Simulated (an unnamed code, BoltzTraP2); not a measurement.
CdCl2, space group P-4m2: electronic bands.

Level of theory: DFT PBEsol, scalar-relativistic, plane waves, PAW, in the unnamed code. Settings: cutoff 420 eV, 6×6×4 k-mesh, Gaussian occupations, smearing width 0.01 eV, band mesh 14×14×10. Semilocal functionals usually give gaps that are too small, and light masses that are too light along with them. Spin–orbit coupling is left out, which can shift and split bands of the heavier elements.

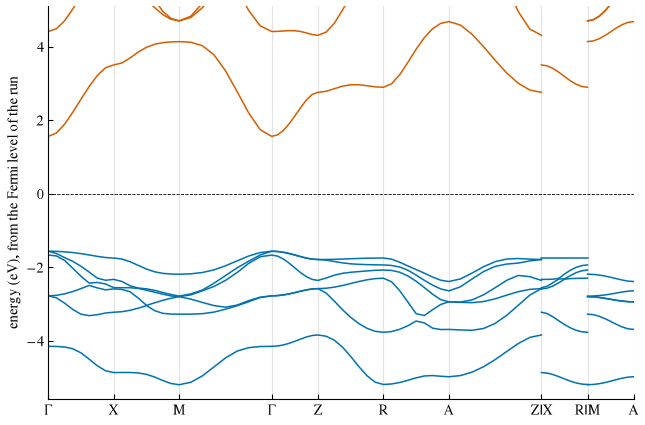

Electronic bands along the path; lines of filled and empty bands in two colours.

Question: What are the main numbers here, and why do they look so?

The path shows a direct gap of 3.12 eV (valence top at Γ, conduction bottom at Γ). The 34 valence electrons fill 17 bands exactly, which allows a gap.

Measured cost of this study's runs, whether or not they are used above (PBEsol, CdCl2, 3 atoms), all on 2 threads of Arm Neoverse V2, shared host:

| program | run | k-mesh | cutoff | dense mesh | runs | wall time |
| --- | --- | --- | --- | --- | --- | --- |
| unnamed code | SCF | 4×4×4 | 420 eV | – | 1 | 1.8 s |
| unnamed code | cell relaxation | 6×6×4 | 420 eV | – | 2 | 5.5 to 23 s each |
| unnamed code | SCF, dense-mesh levels and bands, from a saved state | 6×6×4 | 420 eV | 14×14×10 | 1 | 21 s |
| unnamed code | SCF and states at listed k-points, from a saved state | 6×6×4 | 420 eV | – | 1 | 10 s |
| BoltzTraP2 | BoltzTraP2 interpolation and integration | – | – | 14×14×10 | 1 | 3.8 s |
| unnamed code | relaxation of atoms and states at listed k-points | 6×6×4 | 420 eV | – | 6 | 8.2 to 13 s each |
| unnamed code | SCF | 6×6×4 | 420 eV | – | 1 | 3.5 s |
| unnamed code | DFPT phonons | 6×6×4 | 420 eV | – | 1 | 64 s |

[Hosts, paths, dates, database ids (printed as entryN), source tags and the programs' standing remarks are cut or masked in the printed files.]
